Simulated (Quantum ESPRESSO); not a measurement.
## C (Diamond): converging a phonon run

Wanted: convergence of the phonon frequencies of C (Diamond).

Calculated with Quantum ESPRESSO 7.5; DFT LDA, scalar-relativistic, plane waves, PseudoDojo norm-conserving pseudopotentials.

**Measured values to reproduce.**

For C, diamond cubic (pristine diamond, quoted literature value), “Creating two-dimensional solid helium via diamond lattice confinement” (2022, pmc:9553866) quotes earlier work: lattice constant a (cubic lattice constant a) 3.567 Å [literature experimental value quoted in the paper's theory part for comparison …].

“Surface Morphology and Microstructure Evolution of Single Crystal Diamond during Different Homoepitaxial Growth Stages” (2021, pmc:8537231) reports for C, diamond cubic, by confocal Raman, 532 nm excitation (HPHT type Ib (001) substrate, 300 K): Raman mode (first-order diamond Raman peak, HPHT substrate (point V)) 1331.19 cm⁻¹ [nitrogen-containing type Ib HPHT substrate, measured on the cross-section; broader line …].

This is a report of a sequence of runs, with most program output left out.

### 1. The starting structure

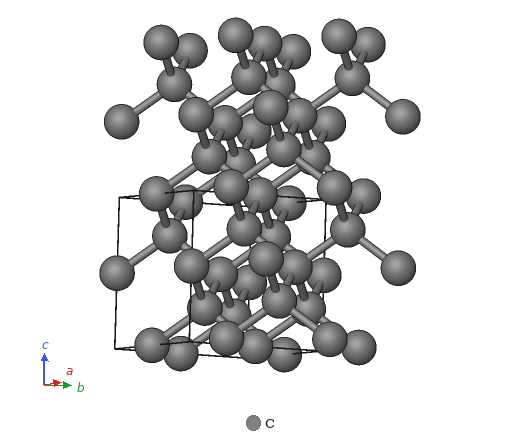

The cell as given, slightly off an axis (carbon grey). 2×1×2 cells are drawn. This picture shows the conventional cell, with its axes. Some periodic images of atoms are drawn too.

Coordinates:

```
C
1.0
    -1.78337    0.00000    1.78337
     0.00000    1.78337    1.78337
    -1.78337    1.78337    0.00000
C
2
Direct
  0.50000 0.50000 0.50000
  0.25000 0.25000 0.25000
```

### 2. A first look

Before anything dear is run, a loose run with smearing shows whether this is a metal and how far the cell is from rest.

probe.in reads:

```
 &control
    calculation='scf',
    prefix='x',
    outdir='./tmp',
    pseudo_dir='./pseudo',
    tprnfor=.true.,
    tstress=.true.,
    verbosity='high',
 /
 &system
    ibrav=2,
    celldm(1)=6.74016176,
    nat=2,
    ntyp=1,
    ecutwfc=90.0,
    occupations='smearing',
    smearing='gaussian',
    degauss=0.01,
 /
 &electrons
    conv_thr=1.0d-07,
    mixing_beta=0.7,
    electron_maxstep=100,
 /
ATOMIC_SPECIES
 C      12.0110  C.upf
ATOMIC_POSITIONS crystal
 C      0.500000000   0.500000000   0.500000000
 C      0.250000000   0.250000000   0.250000000
K_POINTS automatic
 8 8 8 0 0 0
```

Started as:

```
$ OMP_NUM_THREADS=1 mpirun -n 4 pw.x -nk 4 -in probe.in > probe.out
```

Wall time 1.2 s (4 MPI ranks of Arm Neoverse V1, shared host).

Read from the output:

```
volume per atom   : 5.672 Å³
pressure          : -10.97 GPa
gap on the k-mesh : 4.141 eV
```

A gap of 4.1 eV opens on this mesh, so the crystal is taken as an insulator; the start stands at -11 GPa.

### 3. Relaxation

The relaxation runs at a cutoff a fifth above that of the response, since stress converges more slowly with the basis than frequencies do. Forces and stress are brought to rest with tight thresholds.

relax.in reads:

```
 &control
    calculation='vc-relax',
    prefix='x',
    outdir='./tmp',
    pseudo_dir='./pseudo',
    tprnfor=.true.,
    tstress=.true.,
    forc_conv_thr=2.0d-05,
    etot_conv_thr=1.0d-07,
    nstep=40,
 /
 &system
    ibrav=2,
    celldm(1)=6.74016176,
    nat=2,
    ntyp=1,
    ecutwfc=108,
    occupations='fixed',
    nbnd=6,
 /
 &electrons
    conv_thr=1.0d-11,
    mixing_beta=0.7,
    electron_maxstep=100,
 /
 &ions
 /
 &cell
    press_conv_thr=0.2,
 /
ATOMIC_SPECIES
 C      12.0110  C.upf
ATOMIC_POSITIONS crystal
 C      0.500000000   0.500000000   0.500000000
 C      0.250000000   0.250000000   0.250000000
K_POINTS automatic
 10 10 10 0 0 0
```

Started as:

```
$ OMP_NUM_THREADS=1 mpirun -n 4 pw.x -nk 4 -in relax.in > relax.out
```

Run time: 6.2 s. Hardware: 4 MPI ranks; 25 s of CPU time.

Step by step:

```tsv
step	energy less that of the first step (eV)	largest force (eV/Å)	pressure (GPa)	volume (Å³)
1	0.0000	0.0000	-10.99	11.34
2	0.0069	0.0000	15.70	10.72
3	-0.0097	0.0000	-0.20	11.07
4	-0.0097	0.0000	0.01	11.07
5	-0.0097	0.0000	-0.01	11.07
6	-0.0097	0.0000	-0.01	11.07
```

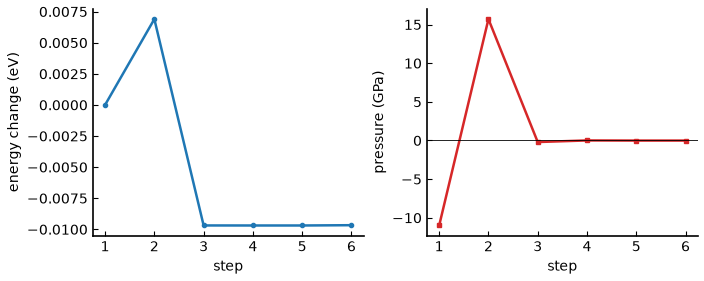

Energy and pressure along the relaxation.

```tsv
conventional cell, symmetrised	before	after	change
a (Å)	3.567	3.537	-0.8 %
b (Å)	3.567	3.537	-0.8 %
c (Å)	3.567	3.537	-0.8 %
volume (Å³/atom)	5.67	5.53	-2.4 %
```

The relaxed structure:

```xyz
2
Lattice="-1.7687 0.0000 1.7687 0.0000 1.7687 1.7687 -1.7687 1.7687 0.0000" Properties=species:S:1:pos:R:3 pbc="T T T"
C    -1.7687    1.7687    1.7687
C    -0.8844    0.8844    0.8844
```

The last row of the table of steps is pw.x's closing run on a basis chosen anew for the final cell, so its energy can jump.

Numbers from this step:

| Quantity | Value |
| --- | --- |
| volume per atom | 5.533 Å³ |
| pressure | -0.01 GPa |
| gap on the k-mesh | 4.239 eV |

The volume changes by -2.4 % from the cell with which this run began.

### 4. Ground state

Perturbation theory inherits every error of the wavefunctions, so the threshold is set near the limit of the arithmetic. With a gap, occupations are fixed, which also allows the response to an electric field.

scf.in reads:

```
 &control
    calculation='scf',
    prefix='x',
    outdir='./tmp',
    pseudo_dir='./pseudo',
    tprnfor=.true.,
    tstress=.true.,
 /
 &system
    ibrav=2,
    celldm(1)=6.68488073,
    nat=2,
    ntyp=1,
    ecutwfc=90.0,
    occupations='fixed',
    nbnd=6,
 /
 &electrons
    conv_thr=1.0d-12,
    mixing_beta=0.7,
    electron_maxstep=100,
 /
ATOMIC_SPECIES
 C      12.0110  C.upf
ATOMIC_POSITIONS crystal
 C      0.500000000   0.500000000   0.500000000
 C      0.250000000   0.250000000   0.250000000
K_POINTS automatic
 12 12 12 0 0 0
```

Started as:

```
$ OMP_NUM_THREADS=1 mpirun -n 4 pw.x -nk 4 -in scf.in > scf.out
```

Wall time 2.5 s (4 MPI ranks).

Read from the output:

| Quantity | Value |
| --- | --- |
| pressure | -0.019 GPa |
| gap on the k-mesh | 4.225 eV |

The cell stands at -0.019 GPa, close enough for phonons.

### 5. Linear response at Γ

At q = 0 one unit cell holds all displacements; symmetry groups them into irreducible representations that are solved one by one. The response to a field gives ε∞ and the Born charges, which polar modes need.

ph.in reads:

```
phonons
 &inputph
    prefix='x',
    outdir='./tmp',
    fildyn='g.dyn',
    tr2_ph=1.0d-18,
    epsil=.true.,
 /
0.000000000000 0.000000000000 0.000000000000
```

Started as:

```
$ OMP_NUM_THREADS=1 mpirun -n 4 ph.x -nk 4 -in ph.in > ph.out
```

Elapsed: 24 s, on 4 MPI ranks.

Read from the output:

```
miss of the charge sum rule                                       : 3.80e-4 e
largest acoustic frequency at the zone centre before the sum rule : -1.42 cm⁻¹
highest optical zone-centre mode (no LO-TO term)                  : 1322 cm⁻¹
lowest optical zone-centre mode                                   : 1322 cm⁻¹
mean high-frequency dielectric constant                           : 5.706
```

Born charge (rows field, columns displacement), before the sum rule (e), principal values of the symmetric part by kind of site:

```tsv
atom	atoms with these values	low	middle	high	mean
C1	2	-0.0002	-0.0002	-0.0002	-0.0002
```

In full for C1:

```
-0.0002  0.0000  0.0000
 0.0000 -0.0002  0.0000
 0.0000  0.0000 -0.0002
```

High-frequency dielectric tensor:

```
5.71 0.00 0.00
0.00 5.71 0.00
0.00 0.00 5.71
```

The acoustic modes at Γ come out as far as 1.4 cm⁻¹ from zero, where they should vanish, a small numerical error; the Born charges miss their sum rule by 3.8e-4 e, which is good.

### 6. Modes with the sum rule

A rigid shift of the crystal must cost nothing, but grids and finite bases break this; the acoustic sum rule is imposed before the matrix is diagonalised again.

dynmat.in reads:

```
 &input
    fildyn='g.dyn',
    asr='simple',
    fileig='dynmat.eig',
    lperm=.true.,
 /
```

Started as:

```
$ dynmat.x -in dynmat.in > dynmat.out
```

Elapsed: 0.45 s, on 1 thread.

Unit eigenvectors of the mass-weighted matrix after the sum rule; no LO-TO term. Modes at Γ:

```tsv
mode	frequency (cm⁻¹)	symmetry
1	0.0	acoustic
2	0.0	acoustic
3	0.0	acoustic
4	1321.8	T2g
5	1321.8	T2g
6	1321.8	T2g
```

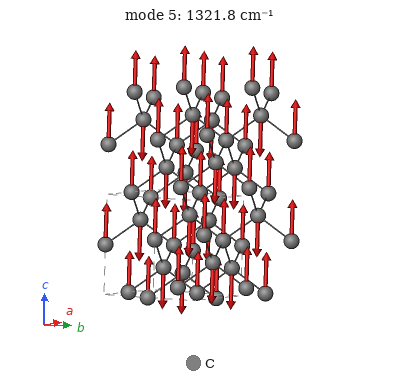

Displacement patterns of mode 5 at Γ; arrows are exaggerated. 2×1×2 conventional cells are drawn. Some periodic images of atoms are drawn too.

The rule moves no optical mode by more than 0.1 cm⁻¹.

### 7. Ground state, k mesh 4×4×4

The response is a sum over the zone, so the k mesh is scanned at a fixed cell.

Edit scf.in of step 4 so:

```diff
@@ -28,2 +28,2 @@
 K_POINTS automatic
- 12 12 12 0 0 0
+ 4 4 4 0 0 0
```

Started as:

```
$ OMP_NUM_THREADS=1 mpirun -n 4 pw.x -nk 4 -in scf.in > scf.out
```

Elapsed: 0.95 s, on 4 MPI ranks; 3.5 s of CPU time.

### 8. Zone-centre response, k mesh 4×4×4

It starts from a fresh copy of the ground state of step 7.

Edit ph.in of step 5 so:

```diff
@@ -4,3 +4,3 @@
     outdir='./tmp',
-    fildyn='g.dyn',
+    fildyn='s.dyn',
     tr2_ph=1.0d-18,
```

Started as:

```
$ OMP_NUM_THREADS=1 mpirun -n 4 ph.x -nk 4 -in ph.in > ph.out
```

The job ended after 4.6 s (4 MPI ranks).

### 9. Ground state, k mesh 6×6×6

Edit scf.in of step 7 so:

```diff
@@ -28,2 +28,2 @@
 K_POINTS automatic
- 4 4 4 0 0 0
+ 6 6 6 0 0 0
```

Started as:

```
$ OMP_NUM_THREADS=1 mpirun -n 4 pw.x -nk 4 -in scf.in > scf.out
```

It took 1.1 s on 4 MPI ranks; 4.3 s of CPU time.

### 10. Zone-centre response, k mesh 6×6×6

It starts from a fresh copy of the ground state of step 9.

ph.in is that of step 8.

Started as:

```
$ OMP_NUM_THREADS=1 mpirun -n 4 ph.x -nk 4 -in ph.in > ph.out
```

Run time: 7.2 s. Hardware: 4 MPI ranks; 28 s of CPU time.

### 11. Self-consistent run for the response, k mesh 8×8×8

Edit scf.in of step 9 so:

```diff
@@ -28,2 +28,2 @@
 K_POINTS automatic
- 6 6 6 0 0 0
+ 8 8 8 0 0 0
```

Started as:

```
$ OMP_NUM_THREADS=1 mpirun -n 4 pw.x -nk 4 -in scf.in > scf.out
```

Run time: 1.6 s. Hardware: 4 MPI ranks; 6 s of CPU time.

### 12. Linear response at Γ, k mesh 8×8×8

It starts from a fresh copy of the ground state of step 11.

ph.in is that of step 10.

Started as:

```
$ OMP_NUM_THREADS=1 mpirun -n 4 ph.x -nk 4 -in ph.in > ph.out
```

Wall time 12 s (4 MPI ranks).

### 13. Self-consistent run for the response, k mesh 10×10×10

Edit scf.in of step 11 so:

```diff
@@ -28,2 +28,2 @@
 K_POINTS automatic
- 8 8 8 0 0 0
+ 10 10 10 0 0 0
```

Started as:

```
$ OMP_NUM_THREADS=1 mpirun -n 4 pw.x -nk 4 -in scf.in > scf.out
```

Elapsed: 2 s, on 4 MPI ranks; 7.8 s of CPU time.

### 14. Zone-centre response, k mesh 10×10×10

It starts from a fresh copy of the ground state of step 13.

ph.in is that of step 12.

Started as:

```
$ OMP_NUM_THREADS=1 mpirun -n 4 ph.x -nk 4 -in ph.in > ph.out
```

The job ended after 17 s (4 MPI ranks; 68 s of CPU time).

### 15. Zone-centre response, k mesh 12×12×12

It starts from a fresh copy of the ground state of step 4.

ph.in is that of step 14.

Elapsed: 25 s, on 4 MPI ranks.

The highest optical mode lies at 1321.8 cm⁻¹, -0.0 from the run before.

### 16. Ground state, k mesh 14×14×14

Edit scf.in of step 13 so:

```diff
@@ -28,2 +28,2 @@
 K_POINTS automatic
- 10 10 10 0 0 0
+ 14 14 14 0 0 0
```

Started as:

```
$ OMP_NUM_THREADS=1 mpirun -n 4 pw.x -nk 4 -in scf.in > scf.out
```

Run time: 3.6 s. Hardware: 4 MPI ranks; 14 s of CPU time.

### 17. Linear response at Γ, k mesh 14×14×14

It starts from a fresh copy of the ground state of step 16.

ph.in is that of step 15.

Started as:

```
$ OMP_NUM_THREADS=1 mpirun -n 4 ph.x -nk 4 -in ph.in > ph.out
```

Elapsed: 35 s, on 4 MPI ranks.

The highest optical mode lies at 1321.8 cm⁻¹, +0.0 from the run before.

### 18. Self-consistent run for the response, k mesh 16×16×16

Edit scf.in of step 16 so:

```diff
@@ -28,2 +28,2 @@
 K_POINTS automatic
- 14 14 14 0 0 0
+ 16 16 16 0 0 0
```

Started as:

```
$ OMP_NUM_THREADS=1 mpirun -n 4 pw.x -nk 4 -in scf.in > scf.out
```

The job ended after 4.8 s (4 MPI ranks; 19 s of CPU time).

### 19. Zone-centre response, k mesh 16×16×16

It starts from a fresh copy of the ground state of step 18.

ph.in is that of step 17.

Started as:

```
$ OMP_NUM_THREADS=1 mpirun -n 4 ph.x -nk 4 -in ph.in > ph.out
```

Wall time 49 s (4 MPI ranks); 3.3 min of CPU time.

The highest optical mode lies at 1321.8 cm⁻¹, +0.0 from the run before.

### 20. The series together: k divisions

No sum rule. Series, by row:

```tsv
k divisions (longest)	mode 1 (cm⁻¹)	mode 2 (cm⁻¹)	mode 3 (cm⁻¹)	mode 4 (cm⁻¹)	mode 5 (cm⁻¹)	mode 6 (cm⁻¹)	mean ε∞	pressure (GPa)	CPU time (s)
4	0.94	0.94	0.94	1350	1350	1350	7.215	1.07	21.5
6	-1.21	-1.21	-1.21	1325	1325	1325	5.991	0.05	32.7
8	-1.15	-1.15	-1.15	1322	1322	1322	5.759	-0.01	54
10	-1.14	-1.14	-1.14	1322	1322	1322	5.715	-0.02	75.7
12	-1.42	-1.42	-1.42	1322	1322	1322	5.706	-0.02	108.8
14	-1.24	-1.24	-1.24	1322	1322	1322	5.705	-0.02	153.4
16	-1.26	-1.26	-1.26	1322	1322	1322	5.705	-0.02	215
```

Shifts of the modes along the series. Frequency less that of the tightest run, optical mode 1 against k divisions:

```tsv
k divisions	frequency less that of the tightest run, optical mode 1 (cm⁻¹)
4.00	28.4
6.00	2.87
8.00	0.3
10.00	0.03
12.00	0
14.00	0
16.00	0
```

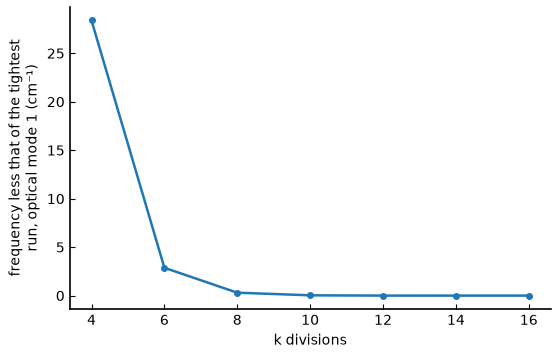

Frequency less that of the tightest run, optical mode 1, plotted against k divisions.

The optical modes lie up to 28.4 cm⁻¹ from the reference run of the series, and 0.00 cm⁻¹ in the run next to it. These are the frequencies of ph.x before the sum rule.

### 21. Outcome

```yaml
space_group_after_relaxation: Fd-3m
volume_per_atom: 5.53 Å³
gap_on_the_k_mesh: 4.22 eV
highest_optical_zone_centre_mode_no_lo_to_term: 1322 cm⁻¹
mean_high_frequency_dielectric_constant: 5.71
imaginary_optical_modes_at_the_zone_centre_no_q_mesh_in_this_session: none
shift_between_the_two_tightest_values_of_k_divisions: 0 cm⁻¹
```

**Reading.** The step to the tightest k divisions moves no mode (acoustic ones at Γ apart) by more than 0.05 cm⁻¹, and from k divisions 8 on these modes hold within 1 cm⁻¹ of the tightest run. Over the series in k divisions the highest listed mode runs from 1321.8 to 1350.2 cm⁻¹ and the CPU time spans a factor of 10. At the LDA level the optical modes of C (Diamond) at the zone centre lie at 1322 cm⁻¹. These are harmonic frequencies at zero temperature: anharmonic shifts and linewidths and thermal expansion are left out.

Calculation against experiment:

| quantity | measured | LDA PseudoDojo norm-conserving, Quantum ESPRESSO |
| --- | --- | --- |
| lattice constant a (Å) | 3.567 | 3.537 (-0.8 %) |
| Raman mode, first-order diamond Raman … (cm⁻¹) | 1331.19 | 1322 (-0.7 %) |

Measured values from pmc:9553866 (2022) and pmc:8537231 (2021).

Verdict: The lattice constant a is off by -0.8 %: fair agreement. The Raman mode is off by -0.7 %: good agreement. The grades are ours: good and fair within 0.7 and 1.5 % for the lattice constant a and 3 and 7 % for the Raman mode. 1 further measured lines are left out: they lack a usable label, or no computed mode of their label or degeneracy could be paired (by label, or within 15 % without labels). For lattice constants and Raman mode the calculation has a static lattice, without zero-point motion or thermal expansion (measured at up to 300 K).

[Host names and launcher messages were left out of these logs when they were recorded.]

[Logs are printed without paths, hosts, clocks, repeated set-up lines and the standing remarks that a program may print on its own settings, such as how far it seeks lower states.]

[Hosts, paths, dates, database ids (printed as entryN), source tags and the programs' standing remarks are cut or masked in the printed files.]
